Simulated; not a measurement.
# C on the O site in ThSO: how the atoms around it move

C on the O site in ThSO, a crystal with space group P4/nmm: charge state −2, in a supercell of 48 atoms whose total spin moment was set to 2 μB. The atoms were relaxed with r²SCAN.

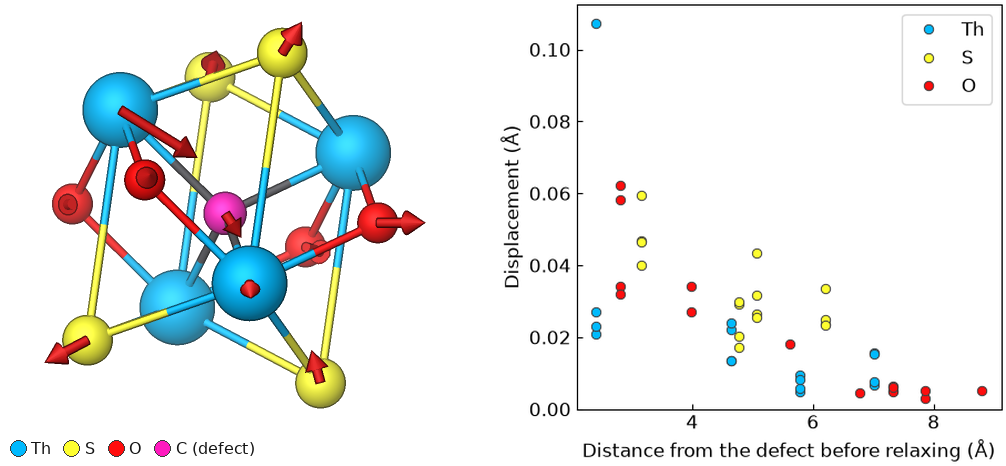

Left: the surroundings of the defect before relaxing, with arrows 14 times as long as the displacements. Right: how far each other atom moves.

The nearest neighbours of the C atom are four Th. Their distance from it stays at 2.40 Å. They don't all do so alike: afterwards they lie between 2.33 and 2.42 Å away. The largest displacement of another atom is 0.11 Å; beyond 4.0 Å, half the shortest distance between a defect and its periodic image, no atom moves by more than 0.05 Å.

Run time: 3.7 min on 4 threads of Arm Neoverse V1, shared host (relaxation of atoms, r2SCAN, spin-polarised, Th16CS16O15, 48 atoms, charge -2, k-mesh 1×1×1, cutoff 500 eV).
